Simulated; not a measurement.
# Bands by layer and vacuum level of the (110) face of SrAlSi (18-atom slab), part 3 of 3

Aim: the bands that angle-resolved photoemission would see on the (110) face of SrAlSi (18-atom slab), and the vacuum level.

DFT, PBEsol, plane-wave PAW, default files, scalar-relativistic.

So far. Step 2 (The crystal that the slab is cut from): The run ends at a pressure of -1.34 GPa.

## 4. Layer-resolved bands, DOS and potential (continued)

Regions along c: top from 15.5 to 22.8 Å, middle from 11.2 to 15.4 Å.

States with weight above 0.08 nearest the zero at Y of the zone, within the window kept, -8.0 to 3.6 eV (levels that the program groups as degenerate share a row):

| E (eV) | weight, total | weight, top | weight, middle |
| --- | --- | --- | --- |
| -1.88 | 2.00 | 0.62 | 0.76 |
| -1.45 | 2.00 | 0.18 | 1.63 |
| -1.27 | 2.00 | 0.82 | 0.36 |
| -0.92 | 2.00 | 0.90 | 0.20 |
| -0.61 | 2.00 | 0.98 | 0.04 |
| -0.54 | 2.00 | 0.81 | 0.38 |
| 0.19 | 2.00 | 0.52 | 0.96 |
| 0.78 | 2.00 | 0.70 | 0.60 |
| 1.21 | 2.00 | 0.81 | 0.37 |
| 1.71 | 2.00 | 0.46 | 1.08 |

States with weight above 0.08 nearest the zero at S of the zone, within the window kept, -8.0 to 3.6 eV (levels that the program groups as degenerate share a row):

| E (eV) | weight, total | weight, top | weight, middle |
| --- | --- | --- | --- |
| -2.22 | 2.00 | 0.48 | 1.03 |
| -1.80 | 2.00 | 0.73 | 0.53 |
| -1.69 | 2.00 | 0.72 | 0.56 |
| -0.81 | 2.00 | 0.91 | 0.17 |
| -0.63 | 2.00 | 0.58 | 0.84 |
| -0.27 | 2.00 | 0.90 | 0.20 |
| 0.14 | 2.00 | 0.86 | 0.29 |
| 0.55 | 2.00 | 0.62 | 0.75 |
| 1.37 | 2.00 | 0.50 | 1.00 |
| 2.09 | 2.00 | 0.65 | 0.70 |

The largest force component on a free atom is 0.015 eV/Å, so the atoms are at rest for these settings too. At the Fermi level the DOS is 8.32 states/eV a cell.

## 5. Density and potential on the grid

The density, the localisation function and the potential are written on the grid, to look at the bonding.

input.yaml

```yaml
crystal:
  lattice:
    - [4.77949609, 0.0, 0.0]
    - [0.0, 7.3608352582, 0.0]
    - [0.0, 0.0, 26.6244505445]
  atoms:
    - { symbol: Sr, position: [0.0, -0.0275260015, 0.7067629668] }
    - { symbol: Al, position: [0.5, 0.3332725946, 0.7043821411] }
    - { symbol: Si, position: [0.5, 0.6696493009, 0.699216668] }
    - { symbol: Sr, position: [0.0, 0.4950431293, 0.6237397668] }
    - { symbol: Al, position: [0.5, 0.8309494745, 0.6203330269] }
    - { symbol: Si, position: [0.5, 0.1682388092, 0.620684954] }
    - { symbol: Sr, position: [0.0, 0.0, 0.539904863] }
    - { symbol: Al, position: [0.5, 0.333333333, 0.539904863] }
    - { symbol: Si, position: [0.5, 0.666666667, 0.539904863] }
    - { symbol: Sr, position: [0.0, 0.5, 0.460095137] }
    - { symbol: Al, position: [0.5, 0.833333333, 0.460095137] }
    - { symbol: Si, position: [0.5, 0.166666667, 0.460095137] }
    - { symbol: Si, position: [0.5, 0.6682388092, 0.379315046] }
    - { symbol: Sr, position: [0.0, -0.0049568707, 0.3762602332] }
    - { symbol: Al, position: [0.5, 0.3309494745, 0.3796669731] }
    - { symbol: Sr, position: [0.0, 0.4724739985, 0.2932370332] }
    - { symbol: Al, position: [0.5, 0.8332725946, 0.2956178589] }
    - { symbol: Si, position: [0.5, 0.1696493009, 0.300783332] }
kpoints:
  mp_grid: { grid: [8, 6, 1] }
scf:
  occupations: { method: fermi_dirac, width: 0.05 }
  n_extra_bands: 14
hamiltonian:
  xc: pbesol
  pseudopotentials: { kind: paw }
output:
  forces: true
  write_density: true
  write_potential: true
  elf: true
  volumetric_format: npy
```

Launch:

```
$ dft run input.yaml --threads 4 --pin off --max-ram 12288MiB --backend cpu --events-out ev --progress --plain --runs-dir out
```

Numbers of over 12 decimals in the logs are rounded to 6 here.

The program printed:

```text
[...]
Crystal: 18 atoms, lattice volume = 936.677 Å³
Basis set: ecut = 420 eV, 18239 PW (Γ), exchange–correlation on 64×100×360 points (8 copies of the dense FFT grid, shifted against one another)
Bands: 65, of which v1, the nominal top of the filled ones, is band 51 counted from 1 (50 counted from 0)
Symmetry: 4 space group operations
[...]
k-points: 20 of 48 (time reversal used)
[...]
SCF iter   1: F=—  HF=-27832.464015 eV  |F-HF|=—  |Δ(HF+E_count)|=         —  Δρ=2.51e-3  dr2=1.48e-1  ethr=1.77e-3  ⟨swp⟩=12.1  Hψ=8268  notcnv=0  defer=23
[...]
SCF iter   8: F=-27832.436057 eV  HF=-27832.436057 eV  |F-HF|=1.15e-9  |Δ(HF+E_count)|=   4.09e-8  Δρ=1.09e-6  dr2=2.41e-8  ethr=9.80e-11  ⟨swp⟩=27.4  Hψ=13422  notcnv=0
SCF 1 converged in 8 iterations: F = -27832.436057 eV  dr2 = 2.41e-8
[...]
SCF converged after 8 iterations
Free energy (F): -27832.436057 eV
[...]
Internal energy: -27832.368312 eV  (E = F + TS)
E sigma→0 (E₀):  -27832.402184 eV
Entropy (-TS):   -0.067745 eV (-3.764 meV/atom)
Fermi energy:    1.411768 eV
[...]
--- Forces (eV/Å), atoms counted from 1 ---
  atom   1  Sr     0.00000000     0.00955117     0.01075387
  atom   2  Al    -0.00000000    -0.01201780    -0.00306909
  atom   3  Si     0.00000000    -0.01544287    -0.00953485
  atom   4  Sr     0.00000000    -0.00824897    -0.00575836
  atom   5  Al    -0.00000000    -0.00061907    -0.00714086
  atom   6  Si     0.00000000     0.00988074     0.00517165
  atom   7  Sr     0.00000000     0.02821851     0.09645841
  atom   8  Al     0.00000000    -0.13822553     0.14386576
  atom   9  Si     0.00000000     0.12690661    -0.08290028
  atom  10  Sr     0.00000000     0.02821851    -0.09645841
  atom  11  Al     0.00000000    -0.13822553    -0.14386576
  atom  12  Si     0.00000000     0.12690661     0.08290028
  atom  13  Si     0.00000000     0.00988074    -0.00517165
  atom  14  Sr     0.00000000    -0.00824897     0.00575836
  atom  15  Al    -0.00000000    -0.00061907     0.00714086
  atom  16  Sr     0.00000000     0.00955117    -0.01075387
  atom  17  Al    -0.00000000    -0.01201780     0.00306909
  atom  18  Si     0.00000000    -0.01544287     0.00953485
  max |Σ_I F_I| component: 5.57e-6 eV/Å
--- Band table (eV; the first three rows and the last of 20) ---
  k-point 0: bands = [... 47 lower, 0.8394, 0.9478, 1.3667, 1.4972, 1.9937, 2.0198, 2.1419, 2.4394, ... 10 higher]
  k-point 1: bands = [... 47 lower, 0.9076, 0.9971, 1.3349, 1.5503, 1.9382, 2.1794, 2.3223, 2.4303, ... 10 higher]
  k-point 2: bands = [... 47 lower, 0.8364, 0.8926, 1.1964, 1.6157, 1.8121, 1.9518, 2.3247, 2.6384, ... 10 higher]
  k-point 19: bands = [... 47 lower, 0.6031, 0.7798, 0.7798, 1.1384, 1.1384, 1.5507, 1.5507, 1.9634, ... 10 higher]
```

Run time: 41 s. Hardware: 4 threads of Arm Neoverse V2, shared host; peak memory 2 GiB.

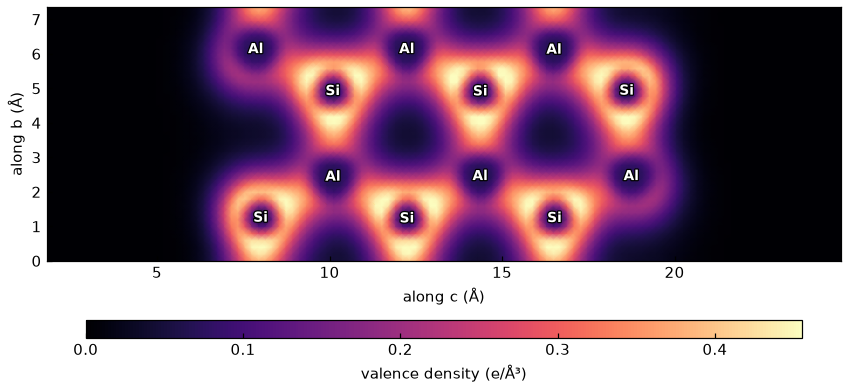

Valence density in the cb plane at fractional x = 0.500, with atoms of Al and Si within 0.2 Å of it. It is the smooth field of the valence electrons, not physical close to the nuclei. The far vacuum is left out of the map.

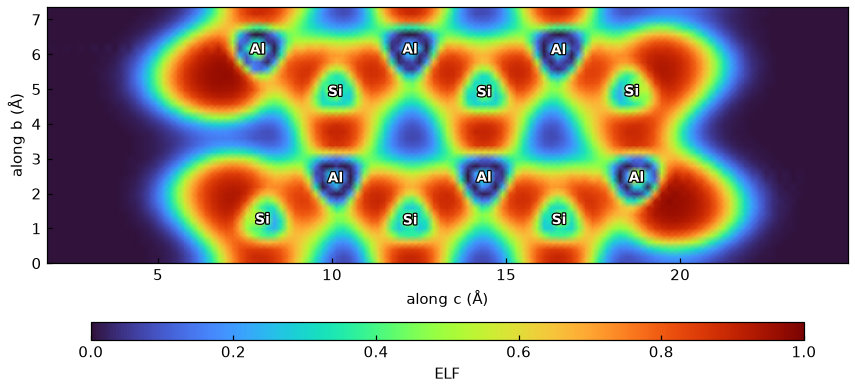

ELF in the cb plane at fractional x = 0.500, with atoms of Al and Si within 0.2 Å of it. It is the smooth field of the valence electrons, not physical close to the nuclei. The far vacuum is left out of the map.

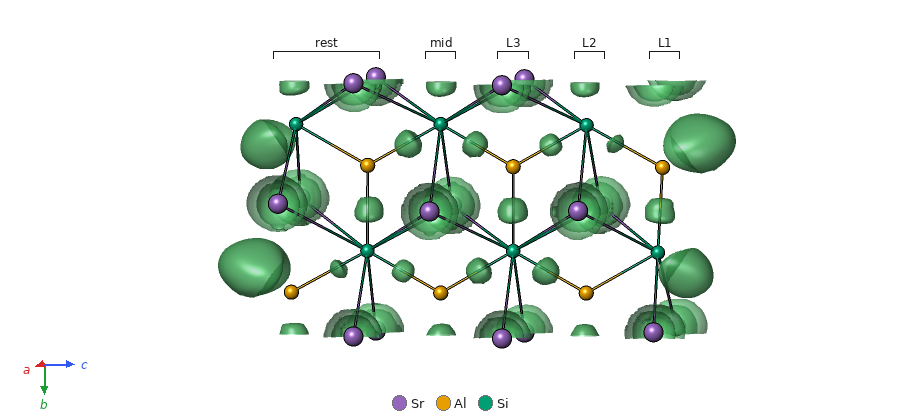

Surface of ELF = 0.85.

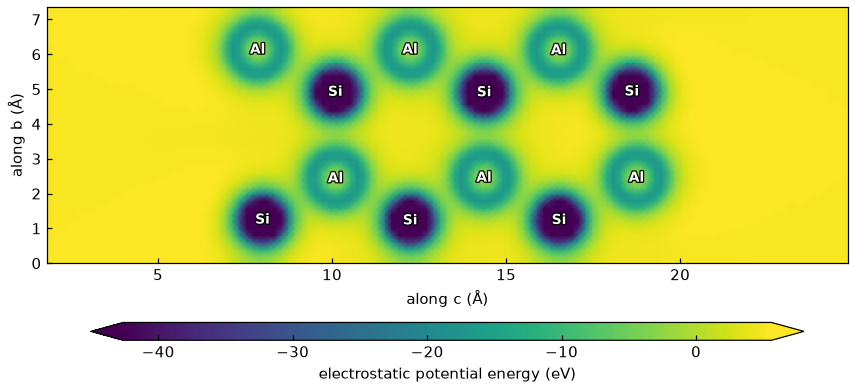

Electrostatic potential energy in the cb plane at fractional x = 0.500, with atoms of Al and Si within 0.2 Å of it. With pseudopotentials it is smooth inside the atoms' cores, unlike the true potential. The far vacuum is left out of the map.

## 6. Maps in the surface zone

Analysers record intensity over the zone at fixed energy, so the same weights are taken on a square grid of wave vectors.

Changes to input.yaml since step 5:

```diff
@@ -28,3 +28,3 @@
   occupations: { method: fermi_dirac, width: 0.05 }
-  n_extra_bands: 14
+  n_extra_bands: 26
 hamiltonian:
@@ -34,5 +34,20 @@
   forces: true
-  write_density: true
   write_potential: true
-  elf: true
-  volumetric_format: npy
+  volumetric_format: []
+  eigenstates:
+    kpoints:
+      - [0.3800455, 0.0452166, 0.0]
+      - [0.4317083, 0.0452166, 0.0]
+      - [0.4833712, 0.0452166, 0.0]
+      - [-0.4649659, 0.0452166, 0.0]
+      - [-0.413303, 0.0452166, 0.0]
+      - [-0.3616402, 0.0452166, 0.0]
+      # [... 161 more points ...]
+      - [-0.0516629, 0.0, 0.0]
+      - [0.0, 0.0, 0.0]
+    e_range: [-3.0, 1.5]
+    unfold:
+      supercell_matrix: [[1, 0, 0], [0, 1, 0], [0, 0, 1]]
+      layers:
+        axis: 3
+        edges: [0.149412, 0.41988, 0.41998, 0.580194, 0.580294, 0.856999]
```

The program printed:

```text
[...]
Crystal: 18 atoms, lattice volume = 936.677 Å³
Basis set: ecut = 420 eV, 18239 PW (Γ), exchange–correlation on 64×100×360 points (8 copies of the dense FFT grid, shifted against one another)
Bands: 77, of which v1, the nominal top of the filled ones, is band 51 counted from 1 (50 counted from 0)
Symmetry: 4 space group operations
[...]
k-points: 20 of 48 (time reversal used)
[...]
SCF iter   1: F=—  HF=-27832.464847 eV  |F-HF|=—  |Δ(HF+E_count)|=         —  Δρ=2.52e-3  dr2=1.47e-1  ethr=1.77e-3  ⟨swp⟩=10.7  Hψ=10084  notcnv=0  defer=183
[...]
SCF iter   8: F=-27832.436057 eV  HF=-27832.436057 eV  |F-HF|=5.97e-10  |Δ(HF+E_count)|=   5.60e-8  Δρ=1.11e-6  dr2=2.66e-8  ethr=9.80e-11  ⟨swp⟩=30.2  Hψ=17762  notcnv=0
SCF 1 converged in 8 iterations: F = -27832.436057 eV  dr2 = 2.66e-8
[...]
SCF converged after 8 iterations
Free energy (F): -27832.436057 eV
[...]
Internal energy: -27832.368312 eV  (E = F + TS)
E sigma→0 (E₀):  -27832.402184 eV
Entropy (-TS):   -0.067744 eV (-3.764 meV/atom)
Fermi energy:    1.411769 eV
[...]
--- Forces (eV/Å), atoms counted from 1 ---
  atom   1  Sr    -0.00000000     0.00955133     0.01075371
  atom   2  Al    -0.00000000    -0.01201939    -0.00306482
  atom   3  Si    -0.00000000    -0.01543910    -0.00953139
  atom   4  Sr     0.00000000    -0.00824951    -0.00575821
  atom   5  Al     0.00000000    -0.00061033    -0.00713885
  atom   6  Si     0.00000000     0.00987034     0.00516833
  atom   7  Sr     0.00000000     0.02821944     0.09645710
  atom   8  Al     0.00000000    -0.13823038     0.14385692
  atom   9  Si     0.00000000     0.12691006    -0.08291469
  atom  10  Sr     0.00000000     0.02821944    -0.09645710
  atom  11  Al     0.00000000    -0.13823038    -0.14385692
  atom  12  Si     0.00000000     0.12691006     0.08291469
  atom  13  Si     0.00000000     0.00987034    -0.00516833
  atom  14  Sr     0.00000000    -0.00824951     0.00575821
  atom  15  Al     0.00000000    -0.00061033     0.00713885
  atom  16  Sr    -0.00000000     0.00955133    -0.01075371
  atom  17  Al    -0.00000000    -0.01201939     0.00306482
  atom  18  Si    -0.00000000    -0.01543910     0.00953139
  max |Σ_I F_I| component: 4.93e-6 eV/Å
--- Band table (eV; the first three rows and the last of 20) ---
  k-point 0: bands = [... 47 lower, 0.8394, 0.9478, 1.3667, 1.4972, 1.9937, 2.0198, 2.1419, 2.4394, ... 22 higher]
  k-point 1: bands = [... 47 lower, 0.9076, 0.9971, 1.3349, 1.5503, 1.9382, 2.1794, 2.3224, 2.4303, ... 22 higher]
  k-point 2: bands = [... 47 lower, 0.8364, 0.8926, 1.1964, 1.6157, 1.8121, 1.9518, 2.3247, 2.6384, ... 22 higher]
  k-point 19: bands = [... 47 lower, 0.6031, 0.7798, 0.7798, 1.1384, 1.1384, 1.5507, 1.5507, 1.9634, ... 22 higher]
```

It took 9.8 min on 4 threads; peak memory 6.6 GiB.

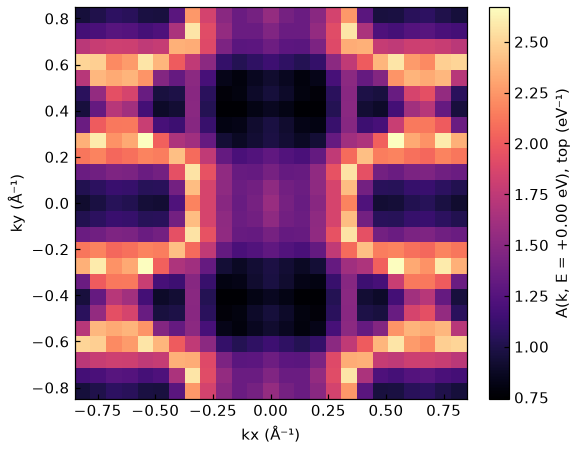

A(k, E = +0.00 eV), top over kx and ky. Zero: Fermi level; centre [0, 0, 0]; axes [1, 0, 0], [0, 1, 0].

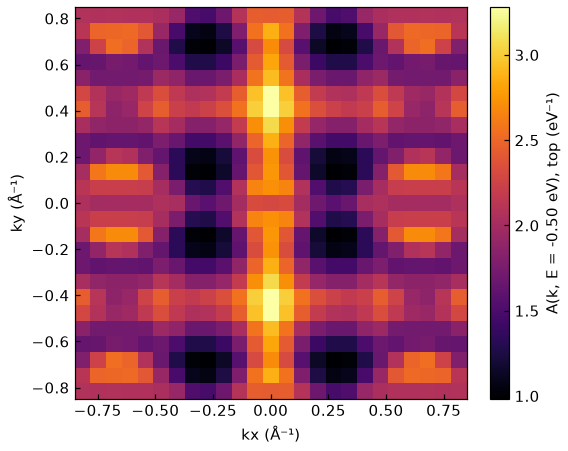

A(k, E = -0.50 eV), top over kx and ky. Zero: Fermi level; centre [0, 0, 0]; axes [1, 0, 0], [0, 1, 0].

In the map at +0.00 eV the intensity peaks 0.61 Å⁻¹ from the map's centre (the map runs past the first zone), and 97 % of the points pass 30 % of that peak; the grid step of 0.07 Å⁻¹ is coarse against sharp contours.

## 7. Summary of results

```json
{"work function": "3.80 eV"}
```

**Reading.** The Fermi level of the (110) face of SrAlSi (18-atom slab) lies 3.80 eV below the vacuum. Only the strongest levels a point were stored, too few to count surface states. At 21.2 eV the valence spectrum has its highest listed peaks within 10.8 eV at 0.8 eV (Sr 4d*), 5.0 eV (mixed, Al 3s leading), 7.2 eV (Si 3s) and 7.8 eV (Si 3s). At 1486.7 eV the valence spectrum has its highest listed peaks within 13 eV at 0.8 eV (mixed, Si 3p leading), 1.8 eV (mixed, Si 3p leading), 5.1 eV (Al 3s), 7.3 eV (Si 3s) and 7.8 eV (Si 3s), and the deeper Sr 4p line at 17.4 eV is higher still (without the spin–orbit splitting that a measurement shows). The shell named is the one with most of the intensity, cross sections included, not always the one with most states there. The structure comes from a computed Materials Project entry, not from a measurement. The slab's own atoms span 11.0 Å, so bulk bands appear as a few quantum-well levels, and states of the two faces can mix.

[Logs are printed without paths, hosts, clocks, repeated set-up lines and the standing remarks that a program may print on its own settings, such as how far it seeks lower states.]

[Hosts, paths, dates, database ids (printed as entryN), source tags and the programs' standing remarks are cut or masked in the printed files.]

[Maps of the electrostatic potential energy from the program leave out the sawtooth potential of an applied field or a dipole correction, so their vacuum need not be flat; work functions include it.]
